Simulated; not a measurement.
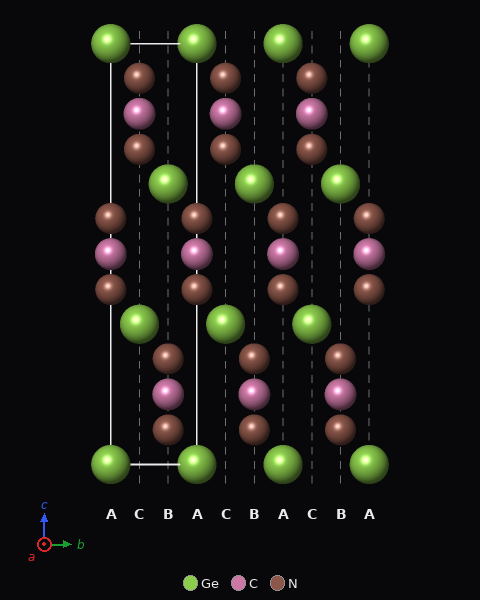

Projection along an edge of the hexagonal mesh, stacking direction c upwards. The dashed lines mark the three columns A (0, 0), B (1/3, 2/3) and C (2/3, 1/3). The sequence starts with the first layer at or above the cell's origin.

GeCN2 (space group R-3m, No. 166). Coordinates: the input geometry of an electronic-structure calculation (not necessarily at equilibrium).

Q: Give the sequence of layers in one repeat, with element and column.

A: Ge(A) – N(B) – C(B) – N(B) – Ge(C) – N(A) – C(A) – N(A) – Ge(B) – N(C) – C(C) – N(C) (twelve layers in 14.58 Å).

Q: How are the N layers alone stacked?

A: N layers alone: BBAACC, a sequence in which some neighbouring layers lie directly above each other.

Q: Which positions between or in the N layers do the other atoms fill?

A: C: three linear sites; Ge: three octahedral sites (per hexagonal cell).

Timing: the LDA single point behind this (4 atoms in its input) took 3.2 s (wall time) on one thread (processor not recorded). The program was a development build.
